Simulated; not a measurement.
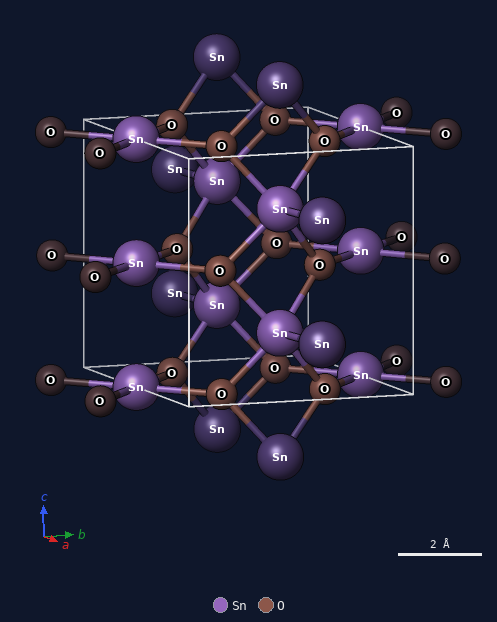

Fig. 1: The structure as given in the input (ball-and-stick view of the cell of the calculation, seen slightly off an axis; neighbours outside the cell are drawn fainter). An atom can appear more than once, as a periodic image.

**Geometry relaxation, with input and output: Sn3O4 (part 1 of 2)**

Sn3O4 (P2/c, 14 atoms in the cell), computed with DFT PBEsol, scalar-relativistic, plane waves, PAW, no spin polarisation.

The structure derives from a Materials Project entry. It belongs to a series of runs on one base structure; here: the database's cell, atoms relaxed.

**Input**
```yaml
crystal:
  lattice:
    - [7.1913031934, 0.0, 0.0]
    - [0.0, 5.853911, 0.0]
    - [-0.0125185956, 0.0, 6.1035832659]
  atoms:
    - { symbol: Sn, position: [0.799496, 0.499326, 0.241482] }
    - { symbol: Sn, position: [0.200504, 0.499326, 0.258518] }
    - { symbol: Sn, position: [0.200504, 0.500674, 0.758518] }
    - { symbol: Sn, position: [0.799496, 0.500674, 0.741482] }
    - { symbol: Sn, position: [0.5, 0.0, 0.0] }
    - { symbol: Sn, position: [0.5, 0.0, 0.5] }
    - { symbol: O, position: [0.711148, 0.281283, 0.991283] }
    - { symbol: O, position: [0.288852, 0.281283, 0.508717] }
    - { symbol: O, position: [0.288852, 0.718717, 0.008717] }
    - { symbol: O, position: [0.711148, 0.718717, 0.491283] }
    - { symbol: O, position: [0.271105, 0.267415, 0.007864] }
    - { symbol: O, position: [0.728895, 0.267415, 0.492136] }
    - { symbol: O, position: [0.728895, 0.732585, 0.992136] }
    - { symbol: O, position: [0.271105, 0.732585, 0.507864] }
basis:
  ecutwfc: 420
kpoints:
  mp_grid: { grid: [6, 6, 6] }
hamiltonian:
  xc: pbesol
scf:
  occupations: { method: gaussian, width: 0.1 }
output:
  forces: true
  stress: true
  eigenvalues: true
  write_density: true
  write_potential: true
  elf: true
  volumetric_format: npy
relax:
  adjacent_minimum: "off"
  f_tol: 0.01
  max_steps: 40
```

Launched with:
```bash
dft run input.yaml --threads 4 --pin off --max-ram 10240MiB --backend cpu --events-out ev --progress --plain --runs-dir out
```

**Log**
```
Warning: output.stress: scf.convergence.dr2_threshold = 1e-7 eV (the SCF's general default) is looser than the 1.4e-9 eV advised for a printed stress (1e-10 eV for each atom of the cell: 14). What an SCF threshold leaves in a stress goes as its square root, and in the free energy as the threshold itself, and one threshold admits the most on a small cell: of the crystals measured, under no hybrid functional and no lock of the moments, on runs that ended without the residual-converged pass, on stresses that held no estimate of that error, the worst erred by over 100 MPa in a component at 1e-7 eV an atom and by under 5 at 1e-10. Every solve of this run answers to scf.convergence.dr2_threshold, and the tensor of one is reported: a single SCF on the reported geometry and on this run's grids (its basis.xc_grid and basis.ecutrho_ratio typed), with scf.convergence.dr2_threshold at 1.4e-9 eV or tighter, prints it and tightens no other solve. Else set scf.convergence.dr2_threshold to 1.4e-9 eV or tighter. The threshold is an SCF's pass mark: one that does not reach it within its budget of iterations ends unconverged, or closes short of it on a stop that the run arms, and scf.convergence.dr2_threshold's page says what that costs each kind of run
Engine: dft, x86_64-unknown-linux-gnu
Pseudopotentials: kind: paw
Pseudopotential: Sn, paw, valence charge 14, recommended cutoff 420 eV (normal), Sn.paw
Pseudopotential: O, paw, valence charge 6, recommended cutoff 420 eV (normal), O.paw
Functional definition: PBEsol
  exchange = pbesol_x
  correlation = pbesol_c
Crystal: 14 atoms, lattice volume = 256.944 Å³
Basis set: ecut = 420 eV, 5011 PW (Γ), exchange–correlation on 100×80×90 points (8 copies of the dense FFT grid, shifted against one another)
Bands: 80, of which v1, the nominal top of the filled ones, is band 66 counted from 1 (65 counted from 0)
Symmetry: 4 space group operations
Space group: P2/c (ITA 13), of the structure as read, at distance tolerance 6.4e-5 Å
k-points: 80 of 216
Non-local potential: Sn, projectors of the file, l = 0: 2, l = 1: 2, l = 2: 2, l = 3: 2
Non-local potential: O, projectors of the file, l = 0: 2, l = 1: 2, l = 2: 1
PAW form: soft (Blöchl's): semilocal exchange-correlation on the pseudo side does not see the compensation charge
PAW frozen core: Sn, regenerated for the run's functional, and the local potential with it (the file was generated under x = pbe(κ = 0.804, μ = 0.2195149727645171), c = pbe(β = 0.06672455060314922))
PAW frozen core: O, regenerated for the run's functional, and the local potential with it (the file was generated under x = pbe(κ = 0.804, μ = 0.2195149727645171), c = pbe(β = 0.06672455060314922))
PAW one-centre angular grid: Sn, 590 points (default); XC on 64 Gauss nodes
PAW one-centre angular grid: O, 110 points (default); XC on 64 Gauss nodes
Initial density: superposition of atomic densities (neutral atoms: chi_scale 0, normalization atom), corrected by the library's trained network
Initial wavefunctions: pseudopotential atomic-orbital guess
Functional: x = pbesol(κ = 0.804, μ = 0.12345679012345678), c = pbesol(β = 0.046)
SCF iter   1: F=—  HF=-40182.006786 eV  |F-HF|=—  |Δ(HF+E_count)|=         —  Δρ=1.29e-2  dr2=3.91e-1  ethr=1.77e-3  ⟨swp⟩=6.4  Hψ=25643  notcnv=0  defer=29
preconditioner: auto → Resta (q_TF=auto, 2.442 Å⁻¹)  ε∞=3.2  [insulator: Δε(μ)=0.142 eV  Ē_g=17.751 eV  σ=0.100 eV  W_gap=0.67  n_scr=64 (ndim 8)  ℏωp=26.6 eV  f_vac=0.167  D(μ)=0.40/eV (n_scr^D=0)  ε∞_Penn≈3.2]
SCF iter   2: F=—  HF=-40181.925015 eV  |F-HF|=—  |Δ(HF+E_count)|=   8.18e-2  Δρ=4.27e-3  dr2=3.81e-2  ethr=2.96e-4  ⟨swp⟩=2.0  Hψ=10079  notcnv=0  defer=599
SCF iter   3: F=—  HF=-40181.916965 eV  |F-HF|=—  |Δ(HF+E_count)|=   8.05e-3  Δρ=1.29e-3  dr2=5.53e-3  ethr=2.89e-5  ⟨swp⟩=2.0  Hψ=8086  notcnv=0  defer=599
SCF iter   4: F=—  HF=-40181.916944 eV  |F-HF|=—  |Δ(HF+E_count)|=   2.09e-5  Δρ=8.66e-4  dr2=1.99e-3  ethr=4.19e-6  ⟨swp⟩=2.3  Hψ=9416  notcnv=0  defer=599
SCF iter   5: F=—  HF=-40181.916695 eV  |F-HF|=—  |Δ(HF+E_count)|=   2.49e-4  Δρ=2.99e-4  dr2=2.97e-4  ethr=1.51e-6  ⟨swp⟩=2.0  Hψ=7856  notcnv=0  defer=599
SCF iter   6: F=—  HF=-40181.916720 eV  |F-HF|=—  |Δ(HF+E_count)|=   2.52e-5  Δρ=8.16e-5  dr2=3.29e-5  ethr=2.25e-7  ⟨swp⟩=2.0  Hψ=7984  notcnv=0  defer=599
SCF iter   7: F=—  HF=-40181.916740 eV  |F-HF|=—  |Δ(HF+E_count)|=   1.99e-5  Δρ=2.90e-5  dr2=4.16e-6  ethr=2.49e-8  ⟨swp⟩=2.3  Hψ=9200  notcnv=0  defer=599
SCF iter   8: F=-40181.916745 eV  HF=-40181.916744 eV  |F-HF|=8.09e-7  |Δ(HF+E_count)|=   4.27e-6  Δρ=1.02e-5  dr2=4.26e-7  ethr=1.89e-9  ⟨swp⟩=18.0  Hψ=56428  notcnv=0
SCF 1 converged in 8 iterations: F = -40181.916745 eV  dr2 = 4.26e-7
  Residual-converged pass: ⟨swp⟩=1.0  Hψ=6721  notcnv=0  max |occ|·‖R‖ = 7.0e-9 eV (tolerance 1.0e-8 eV)  dr2=4.26e-7  dr2_onsite=2.04e-8  max |Δocc| = 9.7e-11
  greatest PAW one-centre occupation: 0.995 electrons in one spin orbital (limit 2), on the Sn atom at site 2 (counted from 0), in its partial waves of l = 2
relax step   1: F+E_penalty+E_count = -40181.91674529 eV  Δ(F+E_penalty+E_count) = +0.000e0 eV  max|allowed force component| = 2.677e-1 eV/Å  Δτ_max = 0.0000 Å  (8 SCF iters, dr2 threshold 2.50e-6 eV, accepted)
Initial density: handed on by an earlier stage of this run
Initial wavefunctions: those handed on with the density
iter 1 solved again at ethr=9.97e-5 eV; its pass at ethr=3.10e-3 eV (dr2=1.32e-1 eV) is discarded
SCF iter   1: F=—  HF=-40181.963637 eV  |F-HF|=—  |Δ(HF+E_count)|=         —  Δρ=1.25e-2  dr2=1.36e-1  ethr=9.97e-5  ⟨swp⟩=1.2  Hψ=23988  notcnv=0  defer=569
preconditioner: auto → Resta (q_TF=auto, 2.442 Å⁻¹)  ε∞=3.2  [insulator: Δε(μ)=0.167 eV  Ē_g=17.876 eV  σ=0.100 eV  W_gap=0.73  n_scr=64 (ndim 8)  ℏωp=26.6 eV  f_vac=0.165  D(μ)=0.24/eV (n_scr^D=0)  ε∞_Penn≈3.2]
SCF iter   2: F=—  HF=-40181.933017 eV  |F-HF|=—  |Δ(HF+E_count)|=   3.06e-2  Δρ=5.96e-3  dr2=2.85e-2  ethr=9.97e-5  ⟨swp⟩=2.0  Hψ=7540  notcnv=0  defer=569
SCF iter   3: F=—  HF=-40181.931054 eV  |F-HF|=—  |Δ(HF+E_count)|=   1.96e-3  Δρ=1.26e-3  dr2=2.89e-3  ethr=2.16e-5  ⟨swp⟩=3.0  Hψ=12064  notcnv=0  defer=569
SCF iter   4: F=—  HF=-40181.930955 eV  |F-HF|=—  |Δ(HF+E_count)|=   9.96e-5  Δρ=6.44e-4  dr2=9.39e-4  ethr=2.19e-6  ⟨swp⟩=2.0  Hψ=8665  notcnv=0  defer=573
SCF iter   5: F=—  HF=-40181.930859 eV  |F-HF|=—  |Δ(HF+E_count)|=   9.61e-5  Δρ=2.25e-4  dr2=1.21e-4  ethr=7.11e-7  ⟨swp⟩=2.0  Hψ=8358  notcnv=0  defer=573
SCF iter   6: F=—  HF=-40181.930872 eV  |F-HF|=—  |Δ(HF+E_count)|=   1.33e-5  Δρ=1.34e-4  dr2=4.16e-5  ethr=9.15e-8  ⟨swp⟩=2.0  Hψ=8488  notcnv=0  defer=573
SCF iter   7: F=-40181.930878 eV  HF=-40181.930875 eV  |F-HF|=3.45e-6  |Δ(HF+E_count)|=   2.91e-6  Δρ=3.65e-5  dr2=3.30e-6  ethr=3.39e-9  ⟨swp⟩=17.2  Hψ=59595  notcnv=0
SCF 2 converged in 7 iterations: F = -40181.930878 eV  dr2 = 3.30e-6
  greatest PAW one-centre occupation: 0.996 electrons in one spin orbital (limit 2), on the Sn atom at site 3 (counted from 0), in its partial waves of l = 2
relax step   2: F+E_penalty+E_count = -40181.93087832 eV  Δ(F+E_penalty+E_count) = -1.413e-2 eV  max|allowed force component| = 3.538e-1 eV/Å  Δτ_max = 0.0913 Å  (7 SCF iters, dr2 threshold 4.48e-6 eV, accepted)
SCF iter   1: F=—  HF=-40181.960492 eV  |F-HF|=—  |Δ(HF+E_count)|=         —  Δρ=4.71e-3  dr2=2.25e-2  ethr=1.27e-4  ⟨swp⟩=4.0  Hψ=17424  notcnv=0  defer=594
preconditioner: auto → Resta (q_TF=auto, 2.442 Å⁻¹)  ε∞=3.2  [insulator: Δε(μ)=0.167 eV  Ē_g=17.837 eV  σ=0.100 eV  W_gap=0.70  n_scr=64 (ndim 8)  ℏωp=26.6 eV  f_vac=0.168  D(μ)=0.33/eV (n_scr^D=0)  ε∞_Penn≈3.2]
SCF iter   2: F=—  HF=-40181.954410 eV  |F-HF|=—  |Δ(HF+E_count)|=   6.08e-3  Δρ=2.11e-3  dr2=3.84e-3  ethr=1.71e-5  ⟨swp⟩=2.0  Hψ=8960  notcnv=0  defer=594
SCF iter   3: F=—  HF=-40181.953864 eV  |F-HF|=—  |Δ(HF+E_count)|=   5.46e-4  Δρ=5.86e-4  dr2=5.58e-4  ethr=2.91e-6  ⟨swp⟩=2.4  Hψ=10314  notcnv=0  defer=594
SCF iter   4: F=—  HF=-40181.953877 eV  |F-HF|=—  |Δ(HF+E_count)|=   1.34e-5  Δρ=2.55e-4  dr2=1.51e-4  ethr=4.22e-7  ⟨swp⟩=2.0  Hψ=8628  notcnv=0  defer=594
SCF iter   5: F=—  HF=-40181.953866 eV  |F-HF|=—  |Δ(HF+E_count)|=   1.08e-5  Δρ=5.68e-5  dr2=9.58e-6  ethr=1.14e-7  ⟨swp⟩=2.0  Hψ=8135  notcnv=0  defer=594
SCF iter   6: F=—  HF=-40181.953873 eV  |F-HF|=—  |Δ(HF+E_count)|=   6.83e-6  Δρ=6.79e-5  dr2=1.12e-5  ethr=5.93e-9  ⟨swp⟩=18.8  Hψ=64508  notcnv=0
SCF iter   7: F=-40181.953873 eV  HF=-40181.953872 eV  |F-HF|=4.11e-7  |Δ(HF+E_count)|=   1.01e-6  Δρ=1.06e-5  dr2=3.20e-7  ethr=5.93e-9  ⟨swp⟩=10.4  Hψ=49935  notcnv=0
SCF 3 converged in 7 iterations: F = -40181.953873 eV  dr2 = 3.20e-7
  greatest PAW one-centre occupation: 0.995 electrons in one spin orbital (limit 2), on the Sn atom at site 3 (counted from 0), in its partial waves of l = 2
relax step   3: F+E_penalty+E_count = -40181.95387254 eV  Δ(F+E_penalty+E_count) = -2.299e-2 eV  max|allowed force component| = 4.977e-2 eV/Å  Δτ_max = 0.0354 Å  (7 SCF iters, dr2 threshold 7.82e-6 eV, accepted)
SCF iter   1: F=—  HF=-40181.962421 eV  |F-HF|=—  |Δ(HF+E_count)|=         —  Δρ=7.59e-3  dr2=3.23e-2  ethr=3.58e-4  ⟨swp⟩=4.0  Hψ=12673  notcnv=0  defer=599
preconditioner: auto → Resta (q_TF=auto, 2.442 Å⁻¹)  ε∞=3.2  [insulator: Δε(μ)=0.181 eV  Ē_g=17.851 eV  σ=0.100 eV  W_gap=0.79  n_scr=64 (ndim 8)  ℏωp=26.6 eV  f_vac=0.168  D(μ)=0.27/eV (n_scr^D=0)  ε∞_Penn≈3.2]
SCF iter   2: F=—  HF=-40181.957493 eV  |F-HF|=—  |Δ(HF+E_count)|=   4.93e-3  Δρ=3.53e-3  dr2=8.17e-3  ethr=2.45e-5  ⟨swp⟩=1.6  Hψ=7894  notcnv=0  defer=599
SCF iter   3: F=—  HF=-40181.957874 eV  |F-HF|=—  |Δ(HF+E_count)|=   3.82e-4  Δρ=1.47e-3  dr2=4.92e-3  ethr=6.19e-6  ⟨swp⟩=2.2  Hψ=8619  notcnv=0  defer=599
SCF iter   4: F=—  HF=-40181.957055 eV  |F-HF|=—  |Δ(HF+E_count)|=   8.19e-4  Δρ=2.91e-4  dr2=2.30e-4  ethr=3.73e-6  ⟨swp⟩=2.0  Hψ=7696  notcnv=0  defer=599
SCF iter   5: F=—  HF=-40181.957080 eV  |F-HF|=—  |Δ(HF+E_count)|=   2.46e-5  Δρ=6.37e-5  dr2=1.03e-5  ethr=1.74e-7  ⟨swp⟩=2.0  Hψ=8449  notcnv=0  defer=599
SCF iter   6: F=—  HF=-40181.956594 eV  |F-HF|=—  |Δ(HF+E_count)|=   4.86e-4  Δρ=4.78e-5  dr2=4.69e-6  ethr=7.78e-9  ⟨swp⟩=2.0  Hψ=8639  notcnv=0  defer=599
SCF iter   7: F=—  HF=-40181.956594 eV  |F-HF|=—  |Δ(HF+E_count)|=   2.15e-8  Δρ=9.40e-6  dr2=1.88e-7  ethr=3.55e-9  ⟨swp⟩=2.0  Hψ=8490  notcnv=0  defer=599
SCF iter   8: F=-40181.956595 eV  HF=-40181.956595 eV  |F-HF|=3.61e-8  |Δ(HF+E_count)|=   2.71e-7  Δρ=2.41e-6  dr2=1.30e-8  ethr=1.17e-10  ⟨swp⟩=18.2  Hψ=48743  notcnv=0
SCF 4 converged in 8 iterations: F = -40181.956595 eV  dr2 = 1.30e-8
relax step   4: F+E_penalty+E_count = -40181.95659459 eV  Δ(F+E_penalty+E_count) = -2.722e-3 eV  max|allowed force component| = 1.414e-1 eV/Å  Δτ_max = 0.0655 Å  (8 SCF iters, dr2 threshold 1.55e-7 eV, accepted)
SCF iter   1: F=—  HF=-40181.964773 eV  |F-HF|=—  |Δ(HF+E_count)|=         —  Δρ=1.73e-3  dr2=1.76e-3  ethr=1.81e-5  ⟨swp⟩=2.0  Hψ=11401  notcnv=0  defer=600
preconditioner: auto → Resta (q_TF=auto, 2.442 Å⁻¹)  ε∞=3.2  [insulator: Δε(μ)=0.171 eV  Ē_g=17.841 eV  σ=0.100 eV  W_gap=0.74  n_scr=64 (ndim 8)  ℏωp=26.6 eV  f_vac=0.168  D(μ)=0.30/eV (n_scr^D=0)  ε∞_Penn≈3.2]
SCF iter   2: F=—  HF=-40181.964608 eV  |F-HF|=—  |Δ(HF+E_count)|=   1.65e-4  Δρ=8.23e-4  dr2=3.95e-4  ethr=1.33e-6  ⟨swp⟩=2.4  Hψ=9278  notcnv=0  defer=600
SCF iter   3: F=—  HF=-40181.964153 eV  |F-HF|=—  |Δ(HF+E_count)|=   4.55e-4  Δρ=2.52e-4  dr2=1.12e-4  ethr=2.99e-7  ⟨swp⟩=2.0  Hψ=8668  notcnv=0  defer=600
SCF iter   4: F=—  HF=-40181.964133 eV  |F-HF|=—  |Δ(HF+E_count)|=   2.02e-5  Δρ=5.32e-5  dr2=5.87e-6  ethr=8.50e-8  ⟨swp⟩=2.1  Hψ=8457  notcnv=0  defer=600
SCF iter   5: F=—  HF=-40181.964134 eV  |F-HF|=—  |Δ(HF+E_count)|=   1.35e-6  Δρ=4.63e-5  dr2=5.05e-6  ethr=9.47e-10  ⟨swp⟩=18.4  Hψ=59002  notcnv=0
SCF iter   6: F=-40181.964134 eV  HF=-40181.964134 eV  |F-HF|=1.91e-7  |Δ(HF+E_count)|=   7.34e-7  Δρ=1.00e-5  dr2=1.73e-7  ethr=9.47e-10  ⟨swp⟩=10.0  Hψ=49031  notcnv=0
SCF 5 converged in 6 iterations: F = -40181.964134 eV  dr2 = 1.73e-7
relax step   5: F+E_penalty+E_count = -40181.96413377 eV  Δ(F+E_penalty+E_count) = -7.539e-3 eV  max|allowed force component| = 5.505e-3 eV/Å  Δτ_max = 0.0183 Å  (6 SCF iters, dr2 threshold 1.25e-6 eV, accepted)
iter 1 solved again at ethr=1.33e-10 eV; its pass at ethr=3.10e-3 eV (dr2=1.75e-7 eV) is discarded
SCF iter   1: F=—  HF=-40181.964408 eV  |F-HF|=—  |Δ(HF+E_count)|=         —  Δρ=1.02e-5  dr2=1.75e-7  ethr=1.33e-10  ⟨swp⟩=1.0  Hψ=15360  notcnv=0
preconditioner: auto → Resta (q_TF=auto, 2.442 Å⁻¹)  ε∞=3.2  [insulator: Δε(μ)=0.171 eV  Ē_g=17.842 eV  σ=0.100 eV  W_gap=0.73  n_scr=64 (ndim 8)  ℏωp=26.6 eV  f_vac=0.168  D(μ)=0.30/eV (n_scr^D=0)  ε∞_Penn≈3.2]
SCF iter   2: F=—  HF=-40181.964134 eV  |F-HF|=—  |Δ(HF+E_count)|=   2.75e-4  Δρ=6.02e-6  dr2=7.72e-8  ethr=7.58e-11  ⟨swp⟩=7.8  Hψ=41048  notcnv=0
SCF iter   3: F=—  HF=-40181.964134 eV  |F-HF|=—  |Δ(HF+E_count)|=   1.18e-7  Δρ=6.82e-6  dr2=1.14e-7  ethr=5.85e-11  ⟨swp⟩=2.0  Hψ=8686  notcnv=0
SCF iter   4: F=-40181.964134 eV  HF=-40181.964134 eV  |F-HF|=1.64e-9  |Δ(HF+E_count)|=   7.61e-9  Δρ=1.17e-6  dr2=2.18e-9  ethr=5.85e-11  ⟨swp⟩=8.5  Hψ=41616  notcnv=0
SCF 6 converged in 4 iterations: F = -40181.964134 eV  dr2 = 2.18e-9
relax step   6: F+E_penalty+E_count = -40181.96413381 eV  Δ(F+E_penalty+E_count) = -3.750e-8 eV  max|allowed force component| = 5.540e-3 eV/Å  Δτ_max = 0.0000 Å  (4 SCF iters, accepted)
```

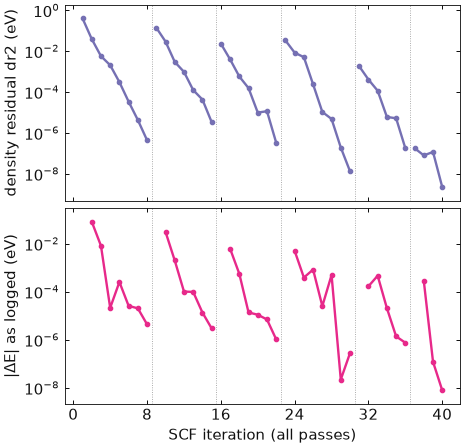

Fig. 2: Convergence of the self-consistent field: density residual dr2 and size of the energy change against the SCF iteration. The dotted lines part the SCF passes of the relaxation: geometry steps, rejected trials and re-solves on a re-selected basis. The 6 passes take 4 to 8 iterations each, 40 in all.

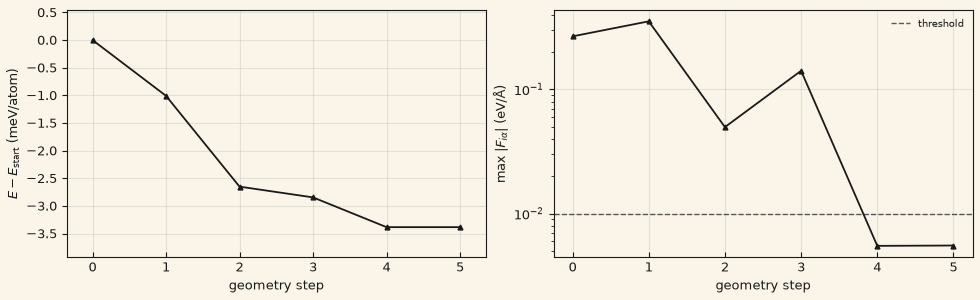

Fig. 3: Progress of the relaxation, step by step (the first geometry is step 0 here and step 1 in the log).

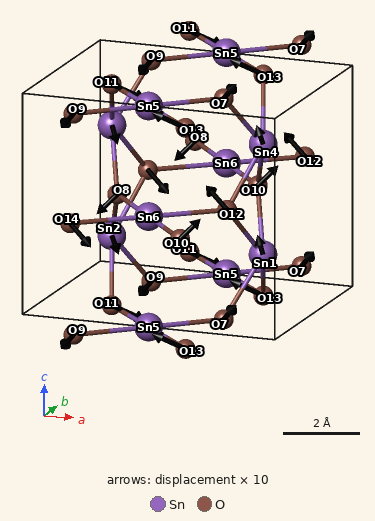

Fig. 4: The starting structure with the displacements as black arrows, magnified 10 times (ball-and-stick view of the cell of the calculation, with bonded neighbours outside it, seen slightly off an axis). The largest moves, 0.10 Å, are those of O11, O12, O13 and O14. By element the largest moves are O 0.10 Å, Sn 0.06 Å. The cell doesn't change. Distances before and after: Sn1–Sn2 2.885 → 2.919 Å, Sn5–O11 2.272 → 2.250 Å, Sn1–O12 2.108 → 2.092 Å, Sn5–O7 2.241 → 2.250 Å. Among the angles that change: O8–Sn3–O9 144.6° → 148.3°, O11–Sn3–O14 152.1° → 148.4°, Sn4–Sn3–O9 109.2° → 105.7°. The space group (tolerance 0.01 Å) goes from P2/c (No. 13) to P2/m (No. 10). Over 5 geometry steps the energy falls by 3.4 meV per atom. Largest force component: 0.27 eV/Å at the start, 0.0055 eV/Å at the end. (Atoms are counted from 1 in the order of the input.)

```
SCF converged after 4 iterations
Free energy (F): -40181.964134 eV
Harris-Foulkes:  -40181.964134 eV  (|F-HF|=1.64e-9)
Internal energy: -40181.962641 eV  (E = F + TS)
E sigma→0 (E₀):  -40181.963388 eV
Entropy (-TS):   -0.001492 eV (-0.107 meV/atom)
Fermi energy:    6.889606 eV
--- Per-component energies (eV) ---
  E_band       = -864.759198
  E_kinetic    = 2514.346666
  E_local      = -10954.734980  (includes V_loc(G=0)·N_el)
  E_nonlocal   = 212.586057
  E_hartree    = 5569.309804
  E_xc         = -2844.547139
  E_vxc        = -1314.001677  (∫ρ·V_xc dr)
  E_paw        = -25639.879845  (= ΣΔE_a)
  E_vpaw       = -2461.593258  (= ΣTr[D̂ρ^β])
  E_aug_tail   = 0.019104  (compensation charges beyond the density's cutoff)
  E_ewald      = -9041.053649
  E_core_change = 1.991342  (= ΣΔE_core)
  E_smearing   = -0.001492  (= −TS)
  E_closure    = 0.000000  (closes the sum)
  Σ components = -40181.964134   (vs F -40181.964134, Δ=0.00e0)
```

Run time: the PBEsol relaxation behind this (14 atoms in its input) took 1.8 min on 4 threads of Intel Xeon 6975P-C (Granite Rapids), with a peak memory of 1.6 GiB. The host was shared, so the time is rough. The program was a development build.
